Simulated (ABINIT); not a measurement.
Two runs on TaAlO4 (Cmmm).

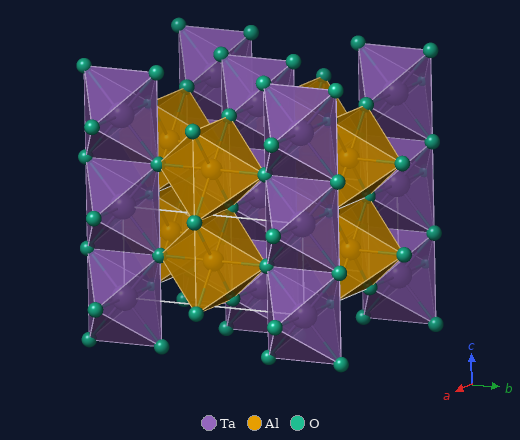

The structure (tantalum purple, aluminium orange, oxygen teal). 1×1×2 conventional cells are drawn. Some periodic images of atoms are drawn too.

It takes space group Cmmm (No. 65, orthorhombic). The conventional cell has a = 6.449 Å, b = 6.560 Å, c = 3.014 Å, α = 90.00°, β = 90.00°, γ = 90.00°. Ta has 6 O at 1.99 to 2.00 Å nearest. Nearest to Al lie 6 O at 1.95 to 1.96 Å. O has 2 Al at 1.95 Å and 1 Ta at 1.99 Å nearest. Nearest to O lie 1 Al at 1.96 Å and 2 Ta at 2.00 Å. Farther neighbours and most contacts between anions are not listed.

```xyz
6
Lattice="3.2244 -3.2800 0.0000 3.2244 3.2800 0.0000 0.0000 0.0000 3.0139" Properties=species:S:1:pos:R:3 pbc="T T T"
Ta    0.0000    0.0000    0.0000
Al    3.2244    0.0000    1.5070
O     4.4612    0.0000    0.0000
O     3.2244   -1.9577    1.5070
O     3.2244    1.9577    1.5070
O     1.9875    0.0000    0.0000
```

The cell and positions are those that the Materials Project relaxed with its own functionals (PBE, PBE+U or r2SCAN), kept fixed. Spin-orbit coupling is left out unless a run names it.

The first (ABINIT, G0W0 on LDA, norm-conserving files, 2×2×4 mesh, 62 bands, screening to 106.1 eV, Godby-Needs plasmon pole) moved the gap on the mesh from 1.72 eV to 3.64 eV.

Q: What gap does the second give (ABINIT, evGW0 on LDA, norm-conserving files, 2×2×4 mesh, 62 bands, screening to 106.1 eV, Godby-Needs plasmon pole, carried to self-consistency)?

3.92 eV, that is +0.28 eV from the first. Updating the levels in G widens the gap a little.

The 2×2×4 mesh is coarse for this cell, which bears on the long-range parts of exchange and screening.

The many-body steps are scalar-relativistic: spin-orbit coupling is not in them.

Wall times in the study that this comes from, which may hold more runs than are used here (ABINIT, LDA, TaAlO4, 6 atoms, cutoff 36 Ha), all on 8 MPI ranks of Arm Neoverse V1, shared host:

| run | k-mesh | bands | screening cutoff | frequencies | runs | wall time |
| --- | --- | --- | --- | --- | --- | --- |
| SCF | 4×4×6 | – | – | – | 1 | 26 s |
| states at fixed density | 2×2×4 | 68 | – | – | 1 | 19 s |
| screening | 2×2×4 | 62 | 3.9 Ha | plasmon pole | 1 | 14 s |
| G0W0 self-energy | 2×2×4 | 62 | 3.9 Ha | plasmon pole | 1 | 3.8 s |
| evGW0 self-energy, one cycle | 2×2×4 | 62 | 3.9 Ha | plasmon pole | 3 | 29 s each |

Each time is that of one step. Some steps read the files of earlier runs, which need not all be listed here.

[Paths, hosts, dates, memory and timing lines, banners, echoed tables and standing remarks are left out of the program output.]

[Logs are printed without paths, hosts, clocks, repeated set-up lines and the standing remarks that a program may print on its own settings, such as how far it seeks lower states.]

[Runs of the session that timed out or met a known fault of the program may be left out.]

[Hosts, paths, dates, database ids (printed as entryN), source tags and the programs' standing remarks are cut or masked in the printed files.]

[G0W0 gaps are taken among the corrected bands and points alone; a level outside them can change the order at an edge.]

[Where the unnamed code stands beside ABINIT at settings called matched, ABINIT's density can come from a denser mesh and the files from another edition; pairs whose starting gaps differed by over 0.03 eV were left out, so agreement reads better than it is.]
